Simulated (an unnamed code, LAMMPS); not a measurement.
## Li+ TFSI- in propylene carbonate and sulfolane at 400 K (145 atoms): cost and accuracy of settings

One fixed geometry of Li+ TFSI- in propylene carbonate and sulfolane at 400 K (145 atoms) is solved on a ladder of settings. A setting counts as converged where the r.m.s. difference of forces stays under 1 % of the r.m.s. force.

Main program and level: unnamed code; Kohn-Sham DFT, PBE+D4, PAW (set soft_2), plane waves.

## Step 1: Starting point

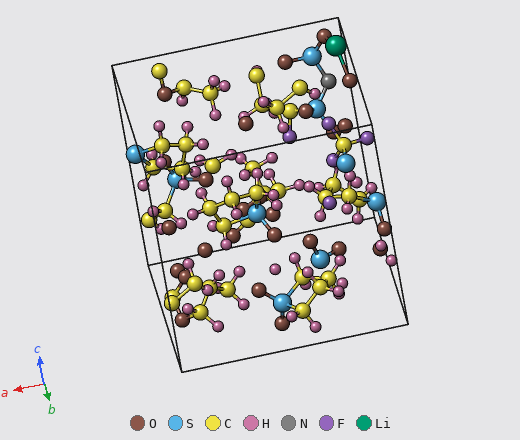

The cell as given, from a free direction (oxygen brown, sulfur blue, carbon yellow, hydrogen pink, nitrogen grey, fluorine purple, lithium teal). Bonds to atoms that aren't drawn are left out. Some periodic images of atoms are drawn too.

The cell holds 145 atoms: 25 O, 8 S, 38 C, 66 H, 1 N, 6 F and 1 Li. Its edges and angles: a = 11.760 Å, b = 11.760 Å, c = 11.760 Å, α = 90.0°, β = 90.0°, γ = 90.0°. 3 propylene carbonate, 6 sulfolane, 1 Li+, 1 TFSI- placed at random, at 1.34 g/cm³; overlaps pushed apart, then 10 ps at 550 K with Joung-Cheatham ions (J. Phys. Chem. B 112, 9020 (2008)); MMFF94 bonds, angles, torsions, charges and radii (Halgren, J. Comput. Chem. 17, 490 (1996)) in harmonic and 12-6 forms; charges of ions scaled by 0.8. Snapshot after 30 ps at 400 K and fixed volume.

What the set-up can't give: The network of contacts between molecules at the start is that of the classical potential that made the cell, and needn't be the one that DFT or experiment would give. The density was typed from a rule of thumb and may lie off the real one at this temperature. Only the Γ point is sampled in the main run, in a cell whose shortest periodic width is 12 Å.

## Step 2: The classical run that made the cell

A classical potential makes the cell.

This step: classical MD, Joung-Cheatham ions (J. Phys. Chem. B 112, 9020 (2008)); MMFF94 bonds, angles, torsions, charges and radii (Halgren, J. Comput. Chem. 17, 490 (1996)) in harmonic and 12-6 forms; charges of ions scaled by 0.8 (LAMMPS 22 Jul 2025 - Update 4).

File in.lmp:

```
# Li+ TFSI- in propylene carbonate and sulfolane
units real
atom_style full
boundary p p p
bond_style harmonic
angle_style harmonic
dihedral_style opls
improper_style harmonic
special_bonds lj 0 0 0.5 coul 0 0 0.75
read_data data.lmp
neigh_modify delay 0 every 1 check yes one 4000
comm_modify cutoff 12.0
timestep 0.5
thermo_style custom step time temp pe press density
thermo_modify norm yes
# push overlapping molecules apart
pair_style soft 2.6
pair_coeff * * 0.0
variable a equal ramp(1,60)
fix ad all adapt 1 pair soft a * * v_a
velocity all create 550 246188 mom yes dist gaussian
fix lim all nve/limit 0.03
fix lan all langevin 550 550 50 246189 zero yes
thermo 1000
run 3000 post no
unfix ad
pair_style lj/cut/coul/long 9.0
pair_modify mix arithmetic tail yes
pair_coeff 1 1 0.0763 3.0960   # O
pair_coeff 2 2 0.2681 3.4180   # S
pair_coeff 3 3 0.0678 3.3680   # C
pair_coeff 4 4 0.0216 2.5400   # H
pair_coeff 5 5 0.0721 3.5530   # N
pair_coeff 6 6 0.0801 2.5590   # F
# [... 22 lines left out ...]
compute msd all msd com yes
thermo 7500
fix md all nvt temp 400 400 100
run 30000 post no
print "== T400: mean square displacement over the hold $(c_msd[4]:%.2f) A^2"
unfix md
uncompute msd
write_dump all custom T400.dump id type xs ys zs modify sort id
```

The run is started by

```console
$ lmp -in in.lmp -log none -nocite
```

Numbers of over 12 decimals in the logs are rounded to 6 here.

The program printed:

```text
LAMMPS (22 Jul 2025 - Update 4)
Reading data file ...
  orthogonal box = (0 0 0) to (11.75984 11.75984 11.75984)
  145 atoms
  orthogonal box = (0 0 0) to (11.75984 11.75984 11.75984)
  143 bonds
  274 angles
  354 dihedrals
  3 impropers
WARNING: Bond/angle/dihedral extent > half of periodic box length
   Step          Time           Temp          PotEng         Press         Density
         0   0              550            0.52153068    -3584.911       1.3419985
      1000   500            492.51981      2.2307244      19817.207      1.3419985
      2000   1000           496.36538      1.8864825      23742.598      1.3419985
[... 45 lines left out ...]
5000 steps with 145 atoms
WARNING: Bond/angle/dihedral extent > half of periodic box length
   Step          Time           Temp          PotEng         Press         Density
[... 2 lines left out ...]
     30000   29000          408.93761     -0.089676381   -9378.5351      1.3419985
     37500   36500          383.50023     -0.077509656   -7512.6776      1.3419985
     45000   44000          432.3273      -0.070250417   -8907.0483      1.3419985
     47000   46000          381.24577     -0.032426227    2581.9475      1.3419985
WARNING: Bond/angle/dihedral extent > half of periodic box length
30000 steps with 145 atoms
== T400: mean square displacement over the hold 8.22 A^2
```

The input also reads data.lmp (atoms, bonds and types; not printed here).

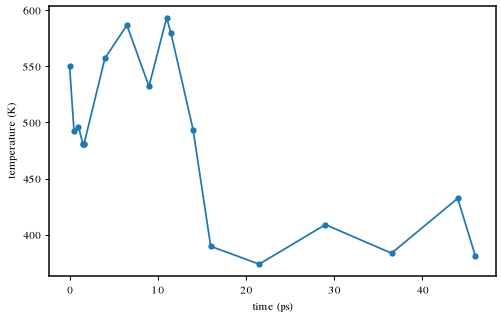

Temperature, plotted against time.

## Step 3: Plane-wave single point

The first run fixes the reference, at a cutoff of 420 eV.

File input.yaml:

```yaml
crystal:
  lattice:
    - [11.75984, 0.0, 0.0]
    - [0.0, 11.75984, 0.0]
    - [0.0, 0.0, 11.75984]
  atoms:
    - { symbol: O, position: [0.31475, 0.38552, 0.16182] }
    - { symbol: S, position: [0.28379, 0.3469, 0.04391] }
    - { symbol: O, position: [0.1914, 0.26521, 0.03023] }
    - { symbol: C, position: [0.24531, 0.46917, 0.95882] }
    - { symbol: C, position: [0.36087, 0.50218, 0.90506] }
    - { symbol: C, position: [0.41351, 0.38798, 0.87068] }
    - { symbol: C, position: [0.41032, 0.31137, 0.97514] }
    - { symbol: H, position: [0.18455, 0.43931, 0.89795] }
    - { symbol: H, position: [0.2208, 0.54478, 0.01494] }
    - { symbol: H, position: [0.35162, 0.55205, 0.82953] }
    - { symbol: H, position: [0.41546, 0.54262, 0.96847] }
    - { symbol: H, position: [0.366, 0.34825, 0.79768] }
    - { symbol: H, position: [0.50098, 0.39849, 0.83663] }
    - { symbol: H, position: [0.48262, 0.33106, 0.03338] }
    - { symbol: H, position: [0.40013, 0.21821, 0.94528] }
    - { symbol: O, position: [0.48609, 0.77753, 0.44564] }
    - { symbol: S, position: [0.53924, 0.69318, 0.52078] }
    - { symbol: O, position: [0.50606, 0.57301, 0.53218] }
    - { symbol: C, position: [0.69084, 0.70782, 0.50363] }
    - { symbol: C, position: [0.73737, 0.74337, 0.62158] }
    - { symbol: C, position: [0.64126, 0.80826, 0.6762] }
    - { symbol: C, position: [0.5284, 0.75088, 0.65198] }
    - { symbol: H, position: [0.7313, 0.63043, 0.47056] }
    - { symbol: H, position: [0.69848, 0.77866, 0.44932] }
    - { symbol: H, position: [0.75732, 0.65603, 0.65454] }
    - { symbol: H, position: [0.81864, 0.79067, 0.63496] }
    - { symbol: H, position: [0.64779, 0.80421, 0.76638] }
    - { symbol: H, position: [0.6384, 0.89972, 0.65191] }
    - { symbol: H, position: [0.4614, 0.80645, 0.65497] }
    - { symbol: H, position: [0.50603, 0.68285, 0.70691] }
    - { symbol: O, position: [0.6922, 0.07166, 0.39321] }
    - { symbol: S, position: [0.81487, 0.06644, 0.42318] }
    [... 107 atom lines left out ...]
    - { symbol: H, position: [0.53732, 0.23175, 0.54741] }
    - { symbol: H, position: [0.40833, 0.30472, 0.55958] }
    - { symbol: H, position: [0.43153, 0.41325, 0.38582] }
    - { symbol: H, position: [0.42357, 0.15686, 0.40168] }
    - { symbol: H, position: [0.30942, 0.25415, 0.37254] }
    - { symbol: Li, position: [0.04303, 0.19636, 0.97477] }
kpoints:
  mp_grid: { grid: [1, 1, 1] }
hamiltonian:
  xc: pbe
  dispersion: d4
scf:
  occupations: { method: fermi_dirac, width: 0.025 }
output:
  forces: true
  stress: true
  populations: true
  dos:
    method: { smearing: { sigma: 0.1 } }
    de: 0.1
    projected: { site_lists: { C: [C], F: [F], H: [H], Li: [Li], "N": ["N"] } }
  eigenvalues: true
  write_density: true
  write_potential: true
  volumetric_format: npy
  elf: true
```

The run is started by

```console
$ dft run input.yaml --threads 4 --pin off --max-ram 8192MiB --backend cpu --events-out ev --progress --plain --runs-dir out
```

The program printed:

```text
Engine: dft, aarch64-unknown-linux-gnu
Pseudopotentials: kind: paw
Pseudopotential: O, paw, valence charge 6, recommended cutoff 420 eV (normal), O.paw
Pseudopotential: S, paw, valence charge 6, recommended cutoff 420 eV (normal), S.paw
Pseudopotential: C, paw, valence charge 4, recommended cutoff 420 eV (normal), C.paw
Pseudopotential: H, paw, valence charge 1, recommended cutoff 420 eV (normal), H.paw
Pseudopotential: N, paw, valence charge 5, recommended cutoff 420 eV (normal), N.paw
Pseudopotential: F, paw, valence charge 7, recommended cutoff 420 eV (normal), F.paw
Pseudopotential: Li, paw, valence charge 3, recommended cutoff 420 eV (normal), Li.paw
[... 5 lines on functional and potentials left out ...]
Crystal: 145 atoms, lattice volume = 1626.313 Å³
Basis set: ecut = 420 eV, 31799 PW (Γ), exchange–correlation on 160×160×160 points (8 copies of the dense FFT grid, shifted against one another)
Bands: 378, of which v1, the nominal top of the filled ones, is band 233 counted from 1 (232 counted from 0)
Symmetry: 1 space group operations
Space group: P1 (ITA 1), of the structure as read, at distance tolerance 1.2e-4 Å
k-points: 1
[... 15 lines on functional and potentials left out ...]
Initial density: superposition of atomic densities (neutral atoms: chi_scale 0, normalization atom), corrected by the library's trained network
Initial wavefunctions: pseudopotential atomic-orbital guess
Functional: x = pbe(κ = 0.804, μ = 0.219515), c = pbe(β = 0.066725)
SCF iter   1: F=—  HF=-37416.584723 eV  |F-HF|=—  |Δ(HF+E_count)|=         —  Δρ=6.73e-3  dr2=9.83e-1  ethr=1.77e-3  ⟨swp⟩=6.0  Hψ=1817  notcnv=0  defer=46
preconditioner: auto → Resta (q_TF=auto, 2.215 Å⁻¹)  ε∞=2.5  [insulator: Δε(μ)=4.545 eV  Ē_g=15.841 eV  σ=0.025 eV  W_gap=1.00  n_scr=304 (ndim 8)  ℏωp=19.4 eV  f_vac=0.268  D(μ)=0.00/eV (n_scr^D=0)  ε∞_Penn≈2.5]
SCF iter   2: F=—  HF=-37416.319417 eV  |F-HF|=—  |Δ(HF+E_count)|=   2.65e-1  Δρ=3.72e-3  dr2=2.07e-1  ethr=2.11e-4  ⟨swp⟩=2.0  Hψ=646  notcnv=0  defer=141
SCF iter   3: F=—  HF=-37416.293588 eV  |F-HF|=—  |Δ(HF+E_count)|=   2.58e-2  Δρ=1.50e-3  dr2=6.23e-2  ethr=4.44e-5  ⟨swp⟩=3.0  Hψ=464  notcnv=0  defer=141
SCF iter   4: F=—  HF=-37416.280715 eV  |F-HF|=—  |Δ(HF+E_count)|=   1.29e-2  Δρ=4.99e-4  dr2=5.90e-3  ethr=1.34e-5  ⟨swp⟩=4.0  Hψ=392  notcnv=0  defer=141
SCF iter   5: F=—  HF=-37416.279684 eV  |F-HF|=—  |Δ(HF+E_count)|=   1.03e-3  Δρ=3.80e-4  dr2=2.39e-3  ethr=1.27e-6  ⟨swp⟩=2.0  Hψ=659  notcnv=0  defer=141
SCF iter   6: F=—  HF=-37416.279226 eV  |F-HF|=—  |Δ(HF+E_count)|=   4.58e-4  Δρ=1.42e-4  dr2=3.24e-4  ethr=5.12e-7  ⟨swp⟩=2.0  Hψ=458  notcnv=0  defer=141
SCF iter   7: F=—  HF=-37416.279172 eV  |F-HF|=—  |Δ(HF+E_count)|=   5.38e-5  Δρ=4.16e-5  dr2=2.99e-5  ethr=6.95e-8  ⟨swp⟩=2.0  Hψ=458  notcnv=0  defer=141
SCF iter   8: F=—  HF=-37416.279635 eV  |F-HF|=—  |Δ(HF+E_count)|=   4.62e-4  Δρ=2.37e-5  dr2=8.27e-6  ethr=6.41e-9  ⟨swp⟩=2.0  Hψ=470  notcnv=0  defer=141
SCF iter   9: F=—  HF=-37416.279634 eV  |F-HF|=—  |Δ(HF+E_count)|=   6.92e-7  Δρ=7.07e-6  dr2=7.90e-7  ethr=1.78e-9  ⟨swp⟩=2.0  Hψ=469  notcnv=0  defer=141
SCF iter  10: F=—  HF=-37416.279634 eV  |F-HF|=—  |Δ(HF+E_count)|=   2.11e-7  Δρ=3.88e-6  dr2=2.34e-7  ethr=1.70e-10  ⟨swp⟩=2.0  Hψ=459  notcnv=0  defer=141
SCF iter  11: F=-37416.279634 eV  HF=-37416.279634 eV  |F-HF|=6.40e-10  |Δ(HF+E_count)|=   1.13e-8  Δρ=1.13e-6  dr2=2.18e-8  ethr=2.15e-11  ⟨swp⟩=20.0  Hψ=3482  notcnv=0
SCF 1 converged in 11 iterations: F = -37416.279634 eV  dr2 = 2.18e-8
  greatest PAW one-centre occupation: 1.000 electrons in one spin orbital (limit 2), on the Li atom at site 144 (counted from 0), in its partial waves of l = 0
WARN: The input density's exchange-correlation potential varies sharply where the density is thin. Do not read a vacuum level from v_tot or v_xc, or from such a field of the output density. On a cell that repeats whose density bears no net charge and no dipole along the vacuum's axis use v_es (v_loc + v_h of the components); [...]
SCF converged after 11 iterations
Free energy (F): -37416.279634 eV
Harris-Foulkes:  -37416.279634 eV  (|F-HF|=6.40e-10)
Internal energy: -37416.279634 eV  (E = F + TS)
E sigma→0 (E₀):  -37416.279634 eV
Fermi energy:    1.641684 eV
--- Per-component energies (eV) ---
  E_band       = -3837.018941
  E_kinetic    = 11136.872223
  E_local      = -39245.650242  (includes V_loc(G=0)·N_el)
  E_nonlocal   = 3014.122672
  E_hartree    = 14871.336405
  E_xc         = -5605.702362
  E_vxc        = -6803.709943  (∫ρ·V_xc dr)
  E_paw        = -13929.289144  (= ΣΔE_a)
  E_vpaw       = -1681.313437  (= ΣTr[D̂ρ^β])
  E_aug_tail   = -0.017165  (compensation charges beyond the density's cutoff)
  E_ewald      = -7649.526474
  E_disp       = -8.425547  (pairwise vdW)
  E_smearing   = -0.000000  (= −TS)
  E_closure    = -0.000000  (closes the sum)
  Σ components = -37416.279634   (vs F -37416.279634, Δ=0.00e0)
--- Forces (eV/Å), atoms counted from 1 ---
  atom   1  O     -0.87124548    -0.44444901    -2.00404264
  atom   2  S     -1.21727203     2.22645069     3.18650680
  atom   3  O      0.21604196    -0.81685885     0.08701653
  atom   4  C      1.70820765     1.98773812     1.09968264
  atom   5  C     -0.37169857    -1.55370671     0.03797965
  atom   6  C      0.36471260    -0.11077276    -1.24449419
  atom   7  C      0.90849403    -1.90035140    -1.42757535
  atom   8  H     -0.65339003     0.13649983    -0.43463660
  atom   9  H     -0.39468371    -1.56268992    -0.66967867
  atom  10  H     -0.17742454     0.87650488    -0.48345347
  atom  11  H      0.05999944     0.30957102    -0.10575757
  atom  12  H      0.12073634     0.35731896     0.70698846
  atom  13  H     -0.19553669    -0.09234750     0.35550917
  atom  14  H     -0.55618034    -0.60433783    -0.25417295
[...]
atom 144  H      0.86886918    -0.25869671    -1.00445855
  atom 145  Li     0.12360237     0.34694566     0.01781141
  max |Σ_I F_I| component: 3.47e-5 eV/Å
--- Stress (GPa, compression-positive) ---
        2.940383      -1.131091      -1.364067
       -1.131090       2.977548      -0.319556
       -1.364068      -0.319557       3.799637
  P = ⅓ Tr σ = 3.2392 GPa (32.392 kbar)
--- Band table (eV) ---
  k-point 0: bands = ["-43.4597", "-27.9097", "-27.0888", "-25.8995", [... 362 levels ...], "11.1652", "11.2158", "11.2350", "11.2495", "11.3116", "11.3329", "11.3885", "11.4209", "11.4454", "11.4805", "11.5171", "11.5701"]
--- Löwdin populations: 145 sites ---
  site symbol       q [e]
     0      O      6.7534
     1      S      3.9256
     2      O      6.7637
[...]
144     Li      2.2468
  spilling = 0.016439 (of n_electrons = 466.000000)
```

Wall time 25 s (4 threads of Arm Neoverse V2, shared host); peak memory 2.1 GiB.

The program notes that the exchange-correlation potential is rough where the density is thin.

The run gave:

| Item | Value |
| --- | --- |
| free energy | -37416.2796 eV |
| free energy per atom | -258.0433 eV/atom |
| SCF cycles | 11 |
| pressure | 3.239 GPa |
| r.m.s. force component | 1.065 eV/Å |
| longest force | 5.493 eV/Å |
| Fermi energy | 1.642 eV |
| gap (highest filled to lowest empty level) | 4.267 eV |
| spilling of the projection | 0.01644 |

The r.m.s. force component of 1.1 eV/Å and the pressure of 3.2 GPa set the scale for the differences below.

## Step 4: K-mesh 2×2×2

Large cells are often run on few k-points; this run checks whether the reference had enough.

Edit input.yaml of step 3 so:

```diff
@@ -8,3 +8,3 @@
 kpoints:
-  mp_grid: { grid: [1, 1, 1] }
+  mp_grid: { grid: [2, 2, 2] }
 hamiltonian:
@@ -23,5 +23 @@
   eigenvalues: true
-  write_density: true
-  write_potential: true
-  volumetric_format: npy
-  elf: true
```

The program printed:

```text
[...]
Crystal: 145 atoms, lattice volume = 1626.313 Å³
Basis set: ecut = 420 eV, 31799 PW (Γ), exchange–correlation on 160×160×160 points (8 copies of the dense FFT grid, shifted against one another)
Bands: 378, of which v1, the nominal top of the filled ones, is band 233 counted from 1 (232 counted from 0)
Symmetry: 1 space group operations
[...]
k-points: 8
[...]
SCF iter   1: F=—  HF=-37416.582317 eV  |F-HF|=—  |Δ(HF+E_count)|=         —  Δρ=6.73e-3  dr2=9.83e-1  ethr=1.77e-3  ⟨swp⟩=6.0  Hψ=14549  notcnv=0  defer=359
[...]
SCF iter  10: F=—  HF=-37416.276451 eV  |F-HF|=—  |Δ(HF+E_count)|=   2.26e-7  Δρ=3.91e-6  dr2=2.38e-7  ethr=1.73e-10  ⟨swp⟩=2.0  Hψ=3676  notcnv=0  defer=1124
SCF iter  11: F=-37416.276451 eV  HF=-37416.276451 eV  |F-HF|=1.26e-9  |Δ(HF+E_count)|=   1.01e-8  Δρ=1.15e-6  dr2=2.24e-8  ethr=2.15e-11  ⟨swp⟩=14.4  Hψ=19350  notcnv=0
SCF 1 converged in 11 iterations: F = -37416.276451 eV  dr2 = 2.24e-8
[...]
SCF converged after 11 iterations
Free energy (F): -37416.276451 eV
[...]
Internal energy: -37416.276451 eV  (E = F + TS)
E sigma→0 (E₀):  -37416.276451 eV
Fermi energy:    1.641606 eV
[...]
Σ components = -37416.276451   (vs F -37416.276451, Δ=0.00e0)
--- Forces (eV/Å), atoms counted from 1 ---
  atom   1  O     -0.87140884    -0.44286903    -2.00283446
  atom   2  S     -1.21707082     2.22538196     3.18542788
  atom   3  O      0.21580717    -0.81649642     0.08656497
  atom   4  C      1.70851215     1.98659370     1.09917182
[...]
atom 145  Li     0.12326137     0.34665049     0.01755530
  max |Σ_I F_I| component: 4.48e-5 eV/Å
--- Stress (GPa, compression-positive) ---
        2.936331      -1.130794      -1.363173
       -1.130794       2.976847      -0.319698
       -1.363173      -0.319699       3.799955
  P = ⅓ Tr σ = 3.2377 GPa (32.377 kbar)
--- Band table (eV; the first three rows and the last of 8) ---
[...]
--- Löwdin populations: 145 sites ---
  site symbol       q [e]
     0      O      6.7533
     1      S      3.9257
     2      O      6.7637
[...]
144     Li      2.2467
  spilling = 0.016439 (of n_electrons = 466.000000)
```

Elapsed: 3.6 min, on 4 threads; peak memory 5.6 GiB.

The program notes that it cut back its work space to fit the memory limit.

Forces differ from the reference by 0.91 meV/Å r.m.s., 0.086 % of their size, well within a tolerance of 1 %. It took 3.6 min and 11 cycles; the reference's time can't be set against it, since the two runs asked for unlike analyses.

[end of part 1 of 4]

[Logs are printed without paths, hosts, clocks, repeated set-up lines and the standing remarks that a program may print on its own settings, such as how far it seeks lower states.]

[Hosts, paths, dates, database ids (printed as entryN), source tags and the programs' standing remarks are cut or masked in the printed files.]

[The MMFF94 radii named for the starting cell were scaled by 0.96; in molecules described by MMFF94, hydrogen bound to N, O or S took a small fixed 12-6 site in their place.]
